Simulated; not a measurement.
# An interface of Cr on GaN, part 3 of 4

This session takes GaN and sets out to strain Cr to the base's plane, then build the interface, and read its line-up and energy.

DFT PBE, scalar-relativistic, plane waves, PAW.

### 8 Building the stack

18 atoms of Cr (110) lie on 32 atoms of GaN (101), repeated as a superlattice. The planes that meet are N and Cr at one interface, Ga and Cr at the other. The film is shifted by (0, 0) of the plane's vectors.

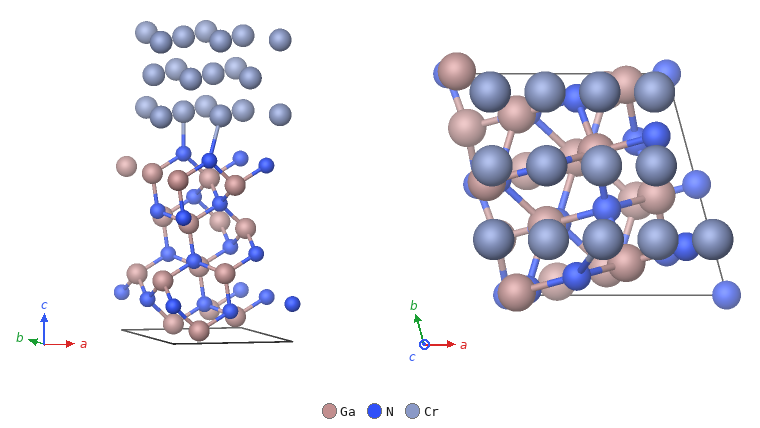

The stack as built, seen from the side (left, normal up) and from above (right); gallium pink, nitrogen blue, chromium light blue. 1×1 surface cells are drawn, with atoms on the cell's edges repeated; the outline under the slab is one cell, and the vacuum is left out.

### 9 Relaxing the stack

input.yaml

```yaml
crystal:
  lattice:
    - [6.152131767, 0.0, 0.0]
    - [-1.6836295159, 6.2126511384, 0.0]
    - [0.0, 0.0, 17.3369981187]
  atoms:
    - { symbol: Ga, position: [0.2422816468, 0.5605704117, 0.0288400562] }
    - { symbol: Ga, position: [0.2422816468, 1.0605704117, 0.0288400562] }
    - { symbol: Ga, position: [0.7055611007, 0.4263902752, 0.0524991902] }
    - { symbol: Ga, position: [0.7055611007, 0.9263902752, 0.0524991902] }
    - { symbol: "N", position: [0.5360094787, 0.6340023697, 0.0823187295] }
    - { symbol: "N", position: [0.5360094787, 1.1340023697, 0.0823187295] }
    - { symbol: "N", position: [-0.0007110674, 0.4998222331, 0.1059778634] }
    - { symbol: "N", position: [-0.0007110674, 0.9998222331, 0.1059778634] }
    - { symbol: Ga, position: [0.02195837, 0.7554895925, 0.17079486] }
    - { symbol: Ga, position: [0.02195837, 1.2554895925, 0.17079486] }
    - { symbol: Ga, position: [0.4852378239, 0.621309456, 0.194453994] }
    - { symbol: Ga, position: [0.4852378239, 1.121309456, 0.194453994] }
    - { symbol: "N", position: [0.315686202, 0.8289215505, 0.2242735333] }
    - { symbol: "N", position: [0.315686202, 1.3289215505, 0.2242735333] }
    - { symbol: "N", position: [-0.2210343442, 0.694741414, 0.2479326672] }
    - { symbol: "N", position: [-0.2210343442, 1.194741414, 0.2479326672] }
    - { symbol: Ga, position: [-0.1983649067, 0.9504087733, 0.3127496638] }
    - { symbol: Ga, position: [-0.1983649067, 1.4504087733, 0.3127496638] }
    - { symbol: Ga, position: [0.2649145472, 0.8162286368, 0.3364087978] }
    - { symbol: Ga, position: [0.2649145472, 1.3162286368, 0.3364087978] }
    - { symbol: "N", position: [0.0953629252, 1.0238407313, 0.3662283371] }
    - { symbol: "N", position: [0.0953629252, 1.5238407313, 0.3662283371] }
    - { symbol: "N", position: [-0.4413576209, 0.8896605948, 0.389887471] }
    - { symbol: "N", position: [-0.4413576209, 1.3896605948, 0.389887471] }
    - { symbol: Ga, position: [-0.4186881834, 1.1453279541, 0.4547044676] }
    - { symbol: Ga, position: [-0.4186881834, 1.6453279541, 0.4547044676] }
    - { symbol: Ga, position: [0.0445912704, 1.0111478176, 0.4783636016] }
    - { symbol: Ga, position: [0.0445912704, 1.5111478176, 0.4783636016] }
    - { symbol: "N", position: [-0.1249603515, 1.2187599121, 0.5081831409] }
    - { symbol: "N", position: [-0.1249603515, 1.7187599121, 0.5081831409] }
    - { symbol: "N", position: [-0.6616808976, 1.0845797756, 0.5318422748] }
    - { symbol: "N", position: [-0.6616808976, 1.5845797756, 0.5318422748] }
    - { symbol: Cr, position: [-0.6616808976, 1.5845797756, 0.6564313176] }
    - { symbol: Cr, position: [-0.8283475643, 0.9179131089, 0.6564313176] }
    - { symbol: Cr, position: [-0.495014231, 1.2512464423, 0.6564313176] }
    - { symbol: Cr, position: [-0.1616808976, 1.5845797756, 0.6564313176] }
    - { symbol: Cr, position: [-0.3283475643, 0.9179131089, 0.6564313176] }
    - { symbol: Cr, position: [0.004985769, 1.2512464423, 0.6564313176] }
    - { symbol: Cr, position: [-0.9116885494, 1.5846353582, 0.7673631402] }
    - { symbol: Cr, position: [-1.0783552161, 0.9179686916, 0.7673631402] }
    - { symbol: Cr, position: [-0.7450218828, 1.2513020249, 0.7673631402] }
    - { symbol: Cr, position: [-0.4116885494, 1.5846353582, 0.7673631402] }
    - { symbol: Cr, position: [-0.5783552161, 0.9179686916, 0.7673631402] }
    - { symbol: Cr, position: [-0.2450218828, 1.2513020249, 0.7673631402] }
    - { symbol: Cr, position: [-1.1616962012, 1.5846909409, 0.8782949629] }
    - { symbol: Cr, position: [-1.3283628679, 0.9180242742, 0.8782949629] }
    - { symbol: Cr, position: [-0.9950295346, 1.2513576076, 0.8782949629] }
    - { symbol: Cr, position: [-0.6616962012, 1.5846909409, 0.8782949629] }
    - { symbol: Cr, position: [-0.8283628679, 0.9180242742, 0.8782949629] }
    - { symbol: Cr, position: [-0.4950295346, 1.2513576076, 0.8782949629] }
basis:
  ecutwfc: 420
kpoints:
  mp_grid: { grid: [6, 6, 2] }
hamiltonian:
  xc: pbe
scf:
  occupations: { method: gaussian, width: 0.1 }
output:
  forces: true
  stress: true
  eigenvalues: true
  populations: true
  write_density: true
  write_potential: true
  elf: true
  volumetric_format: npy
relax:
  adjacent_minimum: "off"
  f_tol: 0.02
  max_steps: 70
  cell: { fix: [a, b, gamma, alpha, beta], stress_tol: 0.15 }
```

Started as:

```
$ dft run input.yaml --threads 8 --pin off --max-ram 20480MiB --backend cpu --events-out ev --progress --plain --runs-dir out
```

Log:

```text
Warning: RAYON_NUM_THREADS=8 ignored (pool sized by the plan → 8); use --threads N
Engine: dft, x86_64-unknown-linux-gnu
Pseudopotentials: kind: paw
Pseudopotential: Ga, paw, valence charge 13, recommended cutoff 420 eV (normal), Ga.paw
Pseudopotential: N, paw, valence charge 5, recommended cutoff 420 eV (normal), N.paw
Pseudopotential: Cr, paw, valence charge 14, recommended cutoff 420 eV (normal), Cr.paw
Functional definition: PBE
  parameter kappa = 0.804
  parameter beta = 0.06672455060314922
  exchange = pbe_x(kappa = kappa, mu = beta*pi^2/3)
  correlation = pbe_c(beta = beta)
Crystal: 50 atoms, lattice volume = 662.638 Å³
Basis set: ecut = 420 eV, 12981 PW (Γ), exchange–correlation on 90×90×240 points (8 copies of the dense FFT grid, shifted against one another)
Bands: 324, of which v1, the nominal top of the filled ones, is band 270 counted from 1 (269 counted from 0)
Symmetry: 1 space group operations
Space group: P1 (ITA 1), of the structure as read, at distance tolerance 8.7e-5 Å
k-points: 40 of 72 (time reversal used)
Non-local potential: Ga, projectors of the file, l = 0: 2, l = 1: 2, l = 2: 3, l = 3: 1
Non-local potential: N, projectors of the file, l = 0: 2, l = 1: 2, l = 2: 1
Non-local potential: Cr, projectors of the file, l = 0: 3, l = 1: 2, l = 2: 3, l = 3: 1
PAW form: soft (Blöchl's): semilocal exchange-correlation on the pseudo side does not see the compensation charge
PAW one-centre angular grid: Ga, 590 points (default); XC on 64 Gauss nodes
PAW one-centre angular grid: N, 110 points (default); XC on 64 Gauss nodes
PAW one-centre angular grid: Cr, 590 points (default); XC on 64 Gauss nodes
Initial density: superposition of atomic densities (neutral atoms: chi_scale 0, normalization atom), corrected by the library's trained network
Initial wavefunctions: pseudopotential atomic-orbital guess
Functional: x = pbe(κ = 0.804, μ = 0.2195149727645171), c = pbe(β = 0.06672455060314922)
SCF iter   1: F=—  HF=-127466.355282 eV  |F-HF|=—  |Δ(HF+E_count)|=         —  Δρ=1.49e-2  dr2=1.05e1  ethr=1.77e-3  ⟨swp⟩=6.0  Hψ=46432  notcnv=0  defer=9
preconditioner: auto → LDOS  [metal: Δε(μ)=0.010 eV  Ē_g=10.128 eV  σ=0.100 eV  W_gap=0.06  n_scr=212 (ndim 8)  ℏωp=28.7 eV  f_vac=0.012  D(μ)=30.53/eV (n_scr^D=260)  β→1.0]
SCF iter   2: F=—  HF=-127466.140733 eV  |F-HF|=—  |Δ(HF+E_count)|=   2.15e-1  Δρ=7.56e-3  dr2=8.27e-1  ethr=1.77e-3  ⟨swp⟩=1.0  Hψ=14920  notcnv=0  defer=72
SCF iter   3: F=—  HF=-127466.096058 eV  |F-HF|=—  |Δ(HF+E_count)|=   4.47e-2  Δρ=3.97e-3  dr2=2.09e-1  ethr=1.53e-4  ⟨swp⟩=2.0  Hψ=16025  notcnv=0  defer=849
SCF iter   4: F=—  HF=-127466.082131 eV  |F-HF|=—  |Δ(HF+E_count)|=   1.39e-2  Δρ=1.17e-3  dr2=1.44e-2  ethr=3.87e-5  ⟨swp⟩=1.1  Hψ=14862  notcnv=0  defer=145
SCF iter   5: F=—  HF=-127466.081352 eV  |F-HF|=—  |Δ(HF+E_count)|=   7.79e-4  Δρ=3.75e-4  dr2=1.48e-3  ethr=2.66e-6  ⟨swp⟩=1.9  Hψ=14521  notcnv=0  defer=102
SCF iter   6: F=—  HF=-127466.081302 eV  |F-HF|=—  |Δ(HF+E_count)|=   5.05e-5  Δρ=1.82e-4  dr2=3.46e-4  ethr=2.74e-7  ⟨swp⟩=2.0  Hψ=15023  notcnv=0  defer=58
SCF iter   7: F=—  HF=-127466.081287 eV  |F-HF|=—  |Δ(HF+E_count)|=   1.52e-5  Δρ=8.67e-5  dr2=8.60e-5  ethr=6.40e-8  ⟨swp⟩=2.0  Hψ=15099  notcnv=0  defer=58
SCF iter   8: F=—  HF=-127466.081027 eV  |F-HF|=—  |Δ(HF+E_count)|=   2.59e-4  Δρ=4.93e-5  dr2=2.57e-5  ethr=1.59e-8  ⟨swp⟩=2.0  Hψ=14973  notcnv=0  defer=58
SCF iter   9: F=—  HF=-127466.081027 eV  |F-HF|=—  |Δ(HF+E_count)|=   6.80e-7  Δρ=2.62e-5  dr2=7.89e-6  ethr=4.77e-9  ⟨swp⟩=2.0  Hψ=15325  notcnv=0  defer=58
SCF iter  10: F=—  HF=-127466.081026 eV  |F-HF|=—  |Δ(HF+E_count)|=   2.31e-7  Δρ=1.14e-5  dr2=1.75e-6  ethr=1.46e-9  ⟨swp⟩=2.0  Hψ=14174  notcnv=0  defer=58
SCF iter  11: F=—  HF=-127466.081026 eV  |F-HF|=—  |Δ(HF+E_count)|=   1.29e-8  Δρ=5.66e-6  dr2=3.81e-7  ethr=3.25e-10  ⟨swp⟩=2.0  Hψ=15440  notcnv=0  defer=58
SCF iter  12: F=-127466.081026 eV  HF=-127466.081026 eV  |F-HF|=3.19e-8  |Δ(HF+E_count)|=   1.14e-8  Δρ=2.16e-6  dr2=4.49e-8  ethr=1.85e-11  ⟨swp⟩=13.7  Hψ=83643  notcnv=0
SCF 1 converged in 12 iterations: F = -127466.081026 eV  dr2 = 4.49e-8
relax step   1: F+E_penalty+E_count = -127466.08102641 eV  Δ(F+E_penalty+E_count) = +0.000e0 eV  max|allowed force component| = 3.004e0 eV/Å  Δτ_max = 0.0000 Å  P = -9.985 GPa  Ω = 662.638 Å³  fix = [a, b, alpha, beta, gamma]  reactions: a -12.196, b -7.352 GPa; alpha -0.255, beta +0.309, gamma +2.201 GPa/rad  (12 SCF iters, dr2 threshold 1.00e-7 eV, accepted)
[... from here on, the SCF cycles and remarks between the steps are left out ...]
relax step   2: F+E_penalty+E_count = -127470.37680839 eV  Δ(F+E_penalty+E_count) = -4.296e0 eV  max|allowed force component| = 2.662e0 eV/Å  Δτ_max = 0.1931 Å  P = -7.078 GPa  Ω = 634.318 Å³  energy of the carried Pulay correction = +5.398e-2 eV  fix = [a, b, alpha, beta, gamma]  reactions: a -10.821, b -5.926 GPa; alpha -0.511, beta +0.563, gamma +1.853 GPa/rad  (16 SCF iters, dr2 threshold 5.00e-6 eV, accepted)
relax step   3: F+E_penalty+E_count = -127471.77181630 eV  Δ(F+E_penalty+E_count) = -1.395e0 eV  max|allowed force component| = 3.379e0 eV/Å  Δτ_max = 0.1949 Å  P = -3.783 GPa  Ω = 620.558 Å³  energy of the carried Pulay correction = +8.106e-2 eV  fix = [a, b, alpha, beta, gamma]  reactions: a -9.222, b -4.729 GPa; alpha -0.546, beta +0.839, gamma +1.174 GPa/rad  (15 SCF iters, dr2 threshold 5.00e-6 eV, accepted)
relax step   4: F+E_penalty+E_count = -127472.43316533 eV  Δ(F+E_penalty+E_count) = -6.613e-1 eV  max|allowed force component| = 6.720e-1 eV/Å  Δτ_max = 0.1303 Å  P = -4.314 GPa  Ω = 619.798 Å³  energy of the carried Pulay correction = +8.258e-2 eV  fix = [a, b, alpha, beta, gamma]  reactions: a -8.978, b -4.560 GPa; alpha -0.770, beta +0.999, gamma +1.274 GPa/rad  (9 SCF iters, dr2 threshold 5.00e-6 eV, accepted)
relax step   5: F+E_penalty+E_count = -127472.71277948 eV  Δ(F+E_penalty+E_count) = -2.796e-1 eV  max|allowed force component| = 4.822e-1 eV/Å  Δτ_max = 0.2000 Å  P = -4.500 GPa  Ω = 622.127 Å³  energy of the carried Pulay correction = +7.795e-2 eV  fix = [a, b, alpha, beta, gamma]  reactions: a -8.320, b -4.549 GPa; alpha -1.564, beta +1.546, gamma +1.471 GPa/rad  (8 SCF iters, dr2 threshold 5.00e-6 eV, accepted)
relax step   6: F+E_penalty+E_count = -127472.82854302 eV  Δ(F+E_penalty+E_count) = -1.158e-1 eV  max|allowed force component| = 2.139e-1 eV/Å  Δτ_max = 0.0666 Å  P = -4.438 GPa  Ω = 621.682 Å³  energy of the carried Pulay correction = +7.883e-2 eV  fix = [a, b, alpha, beta, gamma]  reactions: a -8.212, b -4.456 GPa; alpha -1.536, beta +1.655, gamma +1.403 GPa/rad  (7 SCF iters, dr2 threshold 5.00e-6 eV, accepted)
relax step   7: F+E_penalty+E_count = -127473.05173874 eV  Δ(F+E_penalty+E_count) = -2.232e-1 eV  max|allowed force component| = 2.790e-1 eV/Å  Δτ_max = 0.2000 Å  P = -3.956 GPa  Ω = 618.203 Å³  energy of the carried Pulay correction = +8.576e-2 eV  fix = [a, b, alpha, beta, gamma]  reactions: a -7.885, b -3.917 GPa; alpha -1.527, beta +1.817, gamma +1.159 GPa/rad  (9 SCF iters, dr2 threshold 2.86e-6 eV, accepted)
relax step   8: F+E_penalty+E_count = -127473.30187513 eV  Δ(F+E_penalty+E_count) = -2.501e-1 eV  max|allowed force component| = 5.596e-1 eV/Å  Δτ_max = 0.1937 Å  P = -3.894 GPa  Ω = 615.848 Å³  energy of the carried Pulay correction = +9.047e-2 eV  fix = [a, b, alpha, beta, gamma]  reactions: a -7.812, b -3.704 GPa; alpha -1.132, beta +1.610, gamma +0.993 GPa/rad  (8 SCF iters, dr2 threshold 4.87e-6 eV, accepted)
relax step   9: F+E_penalty+E_count = -127473.51379179 eV  Δ(F+E_penalty+E_count) = -2.119e-1 eV  max|allowed force component| = 1.134e0 eV/Å  Δτ_max = 0.1916 Å  P = -3.194 GPa  Ω = 611.722 Å³  energy of the carried Pulay correction = +9.877e-2 eV  fix = [a, b, alpha, beta, gamma]  reactions: a -7.422, b -3.159 GPa; alpha -0.695, beta +1.150, gamma +0.872 GPa/rad  (8 SCF iters, dr2 threshold 5.00e-6 eV, accepted)
relax step  10: F+E_penalty+E_count = -127473.93220533 eV  Δ(F+E_penalty+E_count) = -4.184e-1 eV  max|allowed force component| = 4.553e-1 eV/Å  Δτ_max = 0.2000 Å  P = -3.806 GPa  Ω = 610.996 Å³  energy of the carried Pulay correction = +1.002e-1 eV  fix = [a, b, alpha, beta, gamma]  reactions: a -8.452, b -3.986 GPa; alpha -0.144, beta +0.323, gamma +0.642 GPa/rad  (8 SCF iters, dr2 threshold 5.00e-6 eV, accepted)
relax step  11: F+E_penalty+E_count = -127474.02042392 eV  Δ(F+E_penalty+E_count) = -8.822e-2 eV  max|allowed force component| = 7.403e-1 eV/Å  Δτ_max = 0.1510 Å  P = -4.696 GPa  Ω = 611.883 Å³  energy of the carried Pulay correction = +9.844e-2 eV  fix = [a, b, alpha, beta, gamma]  reactions: a -9.508, b -4.965 GPa; alpha +0.056, beta -0.113, gamma +0.444 GPa/rad  (9 SCF iters, dr2 threshold 5.00e-6 eV, accepted)
relax step  12: F+E_penalty+E_count = -127474.32429803 eV  Δ(F+E_penalty+E_count) = -3.039e-1 eV  max|allowed force component| = 5.502e-1 eV/Å  Δτ_max = 0.2000 Å  P = -5.298 GPa  Ω = 612.620 Å³  energy of the carried Pulay correction = +9.696e-2 eV  fix = [a, b, alpha, beta, gamma]  reactions: a -9.858, b -5.712 GPa; alpha +0.105, beta -0.387, gamma +0.639 GPa/rad  (8 SCF iters, dr2 threshold 5.00e-6 eV, accepted)
relax step  13: F+E_penalty+E_count = -127474.39514077 eV  Δ(F+E_penalty+E_count) = -7.084e-2 eV  max|allowed force component| = 6.534e-1 eV/Å  Δτ_max = 0.1937 Å  P = -5.075 GPa  Ω = 612.354 Å³  energy of the carried Pulay correction = +9.749e-2 eV  fix = [a, b, alpha, beta, gamma]  reactions: a -9.278, b -5.631 GPa; alpha +0.012, beta -0.498, gamma +0.508 GPa/rad  (8 SCF iters, dr2 threshold 5.00e-6 eV, accepted)
relax step  14: F+E_penalty+E_count = -127474.39036203 eV  Δ(F+E_penalty+E_count) = +4.779e-3 eV  max|allowed force component| = 6.142e-1 eV/Å  Δτ_max = 0.2000 Å  P = -4.343 GPa  Ω = 609.937 Å³  energy of the carried Pulay correction = +1.024e-1 eV  fix = [a, b, alpha, beta, gamma]  (8 SCF iters, dr2 threshold 5.00e-6 eV, rejected (line search))
relax step  15: F+E_penalty+E_count = -127474.55596364 eV  Δ(F+E_penalty+E_count) = -1.608e-1 eV  max|allowed force component| = 1.559e-1 eV/Å  Δτ_max = 0.0966 Å  P = -5.256 GPa  Ω = 612.176 Å³  energy of the carried Pulay correction = +9.785e-2 eV  fix = [a, b, alpha, beta, gamma]  reactions: a -9.944, b -5.497 GPa; alpha +0.213, beta -0.470, gamma +0.548 GPa/rad  (11 SCF iters, accepted)
relax step  16: F+E_penalty+E_count = -127474.52808165 eV  Δ(F+E_penalty+E_count) = +2.788e-2 eV  max|allowed force component| = 4.155e-1 eV/Å  Δτ_max = 0.1000 Å  P = -4.996 GPa  Ω = 612.175 Å³  energy of the carried Pulay correction = +9.786e-2 eV  fix = [a, b, alpha, beta, gamma]  (8 SCF iters, dr2 threshold 1.52e-6 eV, rejected (line search))
relax step  17: F+E_penalty+E_count = -127474.57477485 eV  Δ(F+E_penalty+E_count) = -1.881e-2 eV  max|allowed force component| = 1.176e-1 eV/Å  Δτ_max = 0.0439 Å  P = -4.819 GPa  Ω = 611.319 Å³  energy of the carried Pulay correction = +9.958e-2 eV  fix = [a, b, alpha, beta, gamma]  reactions: a -9.549, b -5.167 GPa; alpha +0.320, beta -0.403, gamma +0.384 GPa/rad  (11 SCF iters, accepted)
relax step  18: F+E_penalty+E_count = -127474.58000486 eV  Δ(F+E_penalty+E_count) = -5.230e-3 eV  max|allowed force component| = 4.292e-2 eV/Å  Δτ_max = 0.0500 Å  P = -4.996 GPa  Ω = 612.078 Å³  energy of the carried Pulay correction = +9.805e-2 eV  fix = [a, b, alpha, beta, gamma]  reactions: a -9.575, b -5.387 GPa; alpha +0.443, beta -0.304, gamma +0.366 GPa/rad  (8 SCF iters, dr2 threshold 8.65e-7 eV, accepted)
relax step  19: F+E_penalty+E_count = -127474.58172154 eV  Δ(F+E_penalty+E_count) = -1.717e-3 eV  max|allowed force component| = 3.090e-2 eV/Å  Δτ_max = 0.0099 Å  P = -5.004 GPa  Ω = 612.016 Å³  energy of the carried Pulay correction = +9.818e-2 eV  fix = [a, b, alpha, beta, gamma]  reactions: a -9.595, b -5.379 GPa; alpha +0.478, beta -0.292, gamma +0.377 GPa/rad  (7 SCF iters, dr2 threshold 1.15e-7 eV, accepted)
relax step  20: F+E_penalty+E_count = -127474.58166793 eV  Δ(F+E_penalty+E_count) = +5.361e-5 eV  max|allowed force component| = 3.300e-2 eV/Å  Δτ_max = 0.0168 Å  P = -4.965 GPa  Ω = 611.979 Å³  energy of the carried Pulay correction = +9.825e-2 eV  fix = [a, b, alpha, beta, gamma]  (8 SCF iters, dr2 threshold 5.97e-8 eV, rejected (line search))
relax step  21: F+E_penalty+E_count = -127474.58252295 eV  Δ(F+E_penalty+E_count) = -8.014e-4 eV  max|allowed force component| = 1.090e-2 eV/Å  Δτ_max = 0.0081 Å  P = -4.971 GPa  Ω = 611.950 Å³  energy of the carried Pulay correction = +9.831e-2 eV  fix = [a, b, alpha, beta, gamma]  reactions: a -9.561, b -5.360 GPa; alpha +0.530, beta -0.264, gamma +0.369 GPa/rad  (8 SCF iters, accepted)
relax step  22: F+E_penalty+E_count = -127474.52397405 eV  Δ(F+E_penalty+E_count) = +5.855e-2 eV  max|allowed force component| = 1.048e-2 eV/Å  Δτ_max = 0.0000 Å  P = -5.086 GPa  Ω = 611.950 Å³  fix = [a, b, alpha, beta, gamma]  reactions: a -9.636, b -5.438 GPa; alpha +0.529, beta -0.266, gamma +0.389 GPa/rad  stress off target by 1.86e-1 GPa on what of the cell is left free  SCF on the basis re-selected at this cell (its energy is not comparable with the rows above)  (8 SCF iters)
relax step  23: F+E_penalty+E_count = -127474.52328130 eV  Δ(F+E_penalty+E_count) = +6.928e-4 eV  max|allowed force component| = 1.052e-1 eV/Å  Δτ_max = 0.0120 Å  P = -5.015 GPa  Ω = 611.666 Å³  energy of the carried Pulay correction = +5.701e-4 eV  fix = [a, b, alpha, beta, gamma]  (7 SCF iters, dr2 threshold 8.67e-8 eV, rejected (line search))
relax step  24: F+E_penalty+E_count = -127474.52530002 eV  Δ(F+E_penalty+E_count) = -1.326e-3 eV  max|allowed force component| = 1.247e-2 eV/Å  Δτ_max = 0.0031 Å  P = -4.939 GPa  Ω = 611.433 Å³  energy of the carried Pulay correction = +1.037e-3 eV  fix = [a, b, alpha, beta, gamma]  reactions: a -9.538, b -5.351 GPa; alpha +0.547, beta -0.242, gamma +0.365 GPa/rad  (9 SCF iters, accepted)
relax step  25: F+E_penalty+E_count = -127474.52435550 eV  Δ(F+E_penalty+E_count) = +9.445e-4 eV  max|allowed force component| = 1.247e-2 eV/Å  Δτ_max = 0.0000 Å  P = -4.940 GPa  Ω = 611.433 Å³  fix = [a, b, alpha, beta, gamma]  reactions: a -9.538, b -5.352 GPa; alpha +0.547, beta -0.242, gamma +0.366 GPa/rad  stress off target by 6.93e-2 GPa on what of the cell is left free  SCF on the basis re-selected at this cell (its energy is not comparable with the rows above)  (4 SCF iters)
basis re-selected at this cell: Δ(F+E_penalty+E_count) = +9.445e-4 eV, ΔP = -0.002 GPa vs the last step (what re-selecting the basis moved, of the pressure what is left beyond the Pulay correction that the steps carried, after the strain that the cell walked since its last selection, with what the two solves' SCF thresholds leave and, on support functions, any second-order correction that the steps lacked; it is no measure of the basis error at this ecutwfc). This SCF's stress stands 6.93e-2 GPa from its target on what of the cell is left free (relax.cell.stress_tol is 1.50e-1 GPa) and its largest allowed force component is 1.25e-2 eV/Å (relax.f_tol is 2.00e-2 eV/Å): within both
```

It took 54 min on 8 threads of Intel Xeon 6975P-C (Granite Rapids), shared host.

Time ran out before the run ended; nothing from it is used below.

### 10 The interface cell

18 atoms of Cr (110) lie on 32 atoms of GaN (101), repeated as a superlattice. The planes that meet are N and Cr at one interface, Ga and Cr at the other. The film is shifted by (0.5, 0.5) of the plane's vectors.

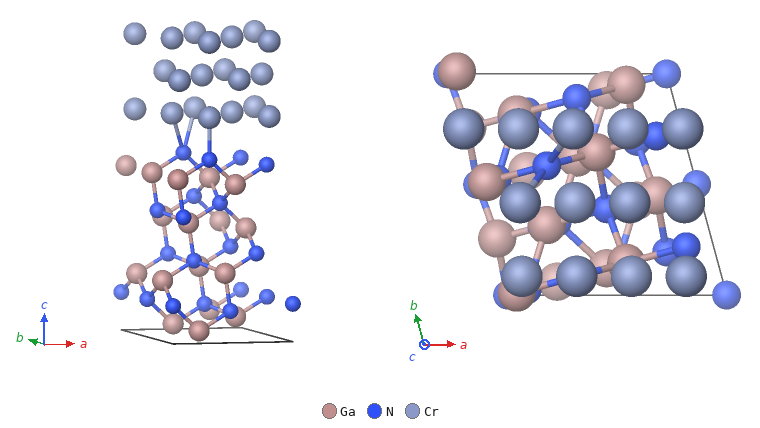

The stack as built, seen from the side (left, normal up) and from above (right); gallium pink, nitrogen blue, chromium light blue. 1×1 surface cells are drawn, with atoms on the cell's edges repeated; the outline under the slab is one cell, and the vacuum is left out.

(Part 3 of 4 ends here.)
